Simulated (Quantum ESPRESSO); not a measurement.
# Infrared spectrum of HfS₂ from first principles

HfS₂ (space group P3̄m1, No. 164), a = 3.593 Å and c = 5.943 Å. Zone-centre modes computed with PBEsol in Quantum ESPRESSO, at the computed lattice constants. Each line is drawn with a width of 12 cm⁻¹, chosen for the plot; the lines are those of transverse modes, and the longitudinal ones of polar modes lie higher.

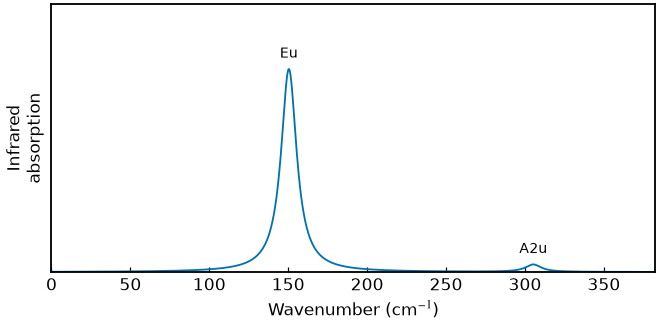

The primitive cell has three atoms, so there are 6 optical modes at the zone centre; they fall on four frequencies. In the infrared spectrum the Eu mode at 150.4 cm⁻¹ stands out.

```
frequency (cm⁻¹)  modes  symmetry  infrared (strongest = 100)
           150.4      2        Eu                         100
           257.3      2        Eg                           0
           305.3      1       A2u                         3.6
           323.8      1       A1g                           0
```

Its layers are held together partly by dispersion forces, which PBEsol leaves out, so spacings and soft modes between them are uncertain.

Measured cost of this study's runs, whether or not they are used above (PBEsol, HfS2, 3 atoms, k-mesh 9×9×4, cutoff 58 Ry), on shared hosts:

| program | run | hardware | wall time |
| --- | --- | --- | --- |
| Quantum ESPRESSO's pw.x | SCF | 4 MPI ranks of Intel Xeon at 2.70GHz | 22 s |
| Quantum ESPRESSO's ph.x | phonons by linear response | 4 MPI ranks of Intel Xeon at 2.70GHz | 8 min |
| Quantum ESPRESSO's dynmat.x | zone-centre modes, IR and Raman | 1 thread of Intel Xeon at 2.70GHz | 0.74 s |

Each time is that of one step. Some steps read the files of earlier runs, which need not all be listed here.

[This study's Quantum ESPRESSO runs used version 7.5.]
